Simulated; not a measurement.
# Neighbours in GdRu₂Si₂, shell by shell

GdRu₂Si₂, tetragonal, space group I4/mmm (No. 139), a = 4.145 Å and c = 9.535 Å. Cell and atoms were relaxed with PBE with D3(BJ) dispersion.

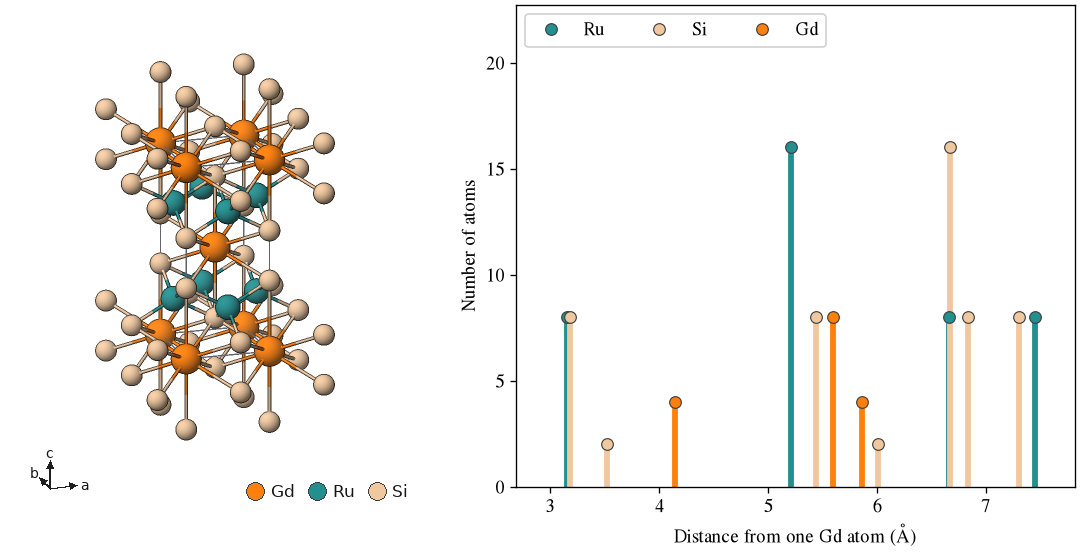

Counting outward from one Gd, the atoms come in shells: 8 Ru at 3.16 Å, 8 Si at 3.18 Å, 2 Si at 3.52 Å and 4 Gd at 4.14 Å. A pair distribution function has its peaks at these distances, each broadened by the atoms' motion. The nearest other Gd atoms lie 4.14 Å away, 1.31 times as far as the first shell.

| distance (Å) | element | atoms |
| --- | --- | --- |
| 3.159 | Ru | 8 |
| 3.184 | Si | 8 |
| 3.523 | Si | 2 |
| 4.145 | Gd | 4 |
| 5.211 | Ru | 16 |
| 5.440 | Si | 8 |
| 5.597 | Gd | 8 |
| 5.862 | Gd | 4 |
| 6.013 | Si | 2 |
| 6.659 | Ru | 8 |
| 6.671 | Si | 16 |
| 6.839 | Si | 8 |
| 7.303 | Si | 8 |
| 7.446 | Ru | 8 |

The run (cell relaxation, PBE+D3(BJ), spin-polarised, GdSi2Ru2, 10 atoms, k-mesh 6×6×6, cutoff 420 eV) took 1.7 min on 4 threads of Intel Xeon 6975P-C (Granite Rapids), shared host.
